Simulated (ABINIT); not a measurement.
# Which band structure is which?

GaN and GaP in one structure type (P6₃mc), both computed with LDA in ABINIT. They differ in one element alone, N and P, which stand in one column of the periodic table. Each panel has its zero at its own valence-band top.

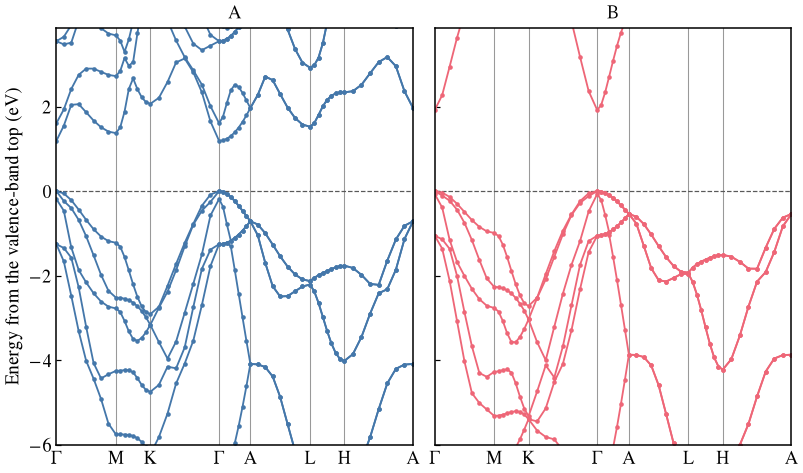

**Which panel shows which compound? The gap falls down the column in these runs.**

A is GaP and B is GaN.

| compound | a (Å) | gap on the path (eV) | kind | valence top | conduction bottom |
| --- | --- | --- | --- | --- | --- |
| GaN | 3.19 | 1.92 | direct | Γ | Γ |
| GaP | 3.84 | 1.19 | direct | Γ | Γ |

Both gaps are direct on this path.

Wall times in the study that this comes from, which may hold more runs than are used here (ABINIT, LDA, 4 atoms, cutoff 45 Ha), on shared hosts:

| run | formula | k-mesh | hardware | wall time |
| --- | --- | --- | --- | --- |
| SCF | GaN | 6×6×4 | 8 MPI ranks of Arm Neoverse V2 | 17 s |
| bands | GaN | – | 8 MPI ranks of Arm Neoverse V2 | 22 s |
| SCF | GaP | 6×6×4 | 4 MPI ranks of Intel Xeon Platinum 8488C (Sapphire Rapids) | 79 s |
| bands | GaP | – | 4 MPI ranks of Intel Xeon Platinum 8488C (Sapphire Rapids) | 2.3 min |

Each time is that of one step. Some steps read the files of earlier runs, which need not all be listed here.
